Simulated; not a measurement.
# CdCr₂Se₄: constrained or rigid moments?

CdCr₂Se₄, cubic, space group Fd3̄m (No. 227), a = 10.740 Å. Both sets of couplings belong to the same ferromagnetic state, calculated with the PBEsol+U functional (a plane-wave cutoff of 420 eV and 6 × 6 × 6 k-points), with U = 3.5 eV on Cr d. One comes from small turns of the moments, whose directions were held while everything else could respond; the other from the magnetic force theorem: the moments turn rigidly by small angles and nothing else responds. Energies follow E = −Σ J(ij) e(i)·e(j) with each pair counted twice, so J > 0 favours parallel moments.

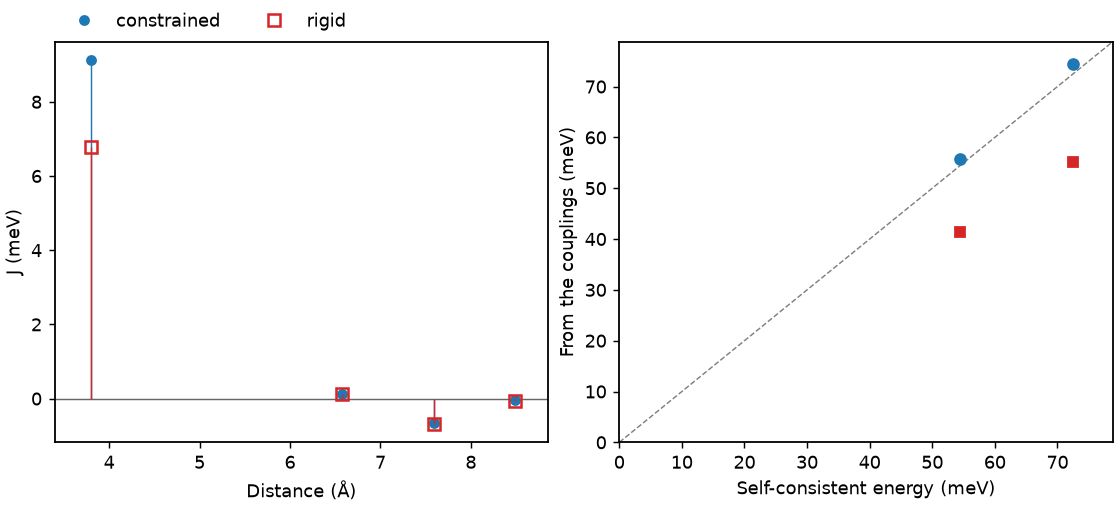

At 3.80 Å, where coupling is strongest, J is 9.13 meV with constrained and 6.79 meV with rigid moments. The second plot sets the energies of two other collinear orders, as the couplings predict them, against self-consistent runs (all per magnetic atom and from this state). The constrained set is off by 1.89 meV at most, the rigid one by 17.4 meV, and the constrained set is closer for every order. Rigid moments are the cheaper approximation; they can miss the size of a coupling and at times its sign. The measured Curie temperature is about 129 K (arXiv:0907.5087).

Measured cost of the runs behind these results (PBEsol+U, spin-polarised, Cr2CdSe4, 14 atoms, k-mesh 6×6×6, cutoff 420 eV), all on 4 threads of Arm Neoverse V2, shared host:

| run | runs | wall time |
| --- | --- | --- |
| SCF | 2 | 1.9 to 2.8 min each |
| SCF, exchange couplings and bands, from a saved state | 2 | 2.9 to 42 min each |

Each time is that of one step. Some steps read the files of earlier runs, which need not all be listed here.
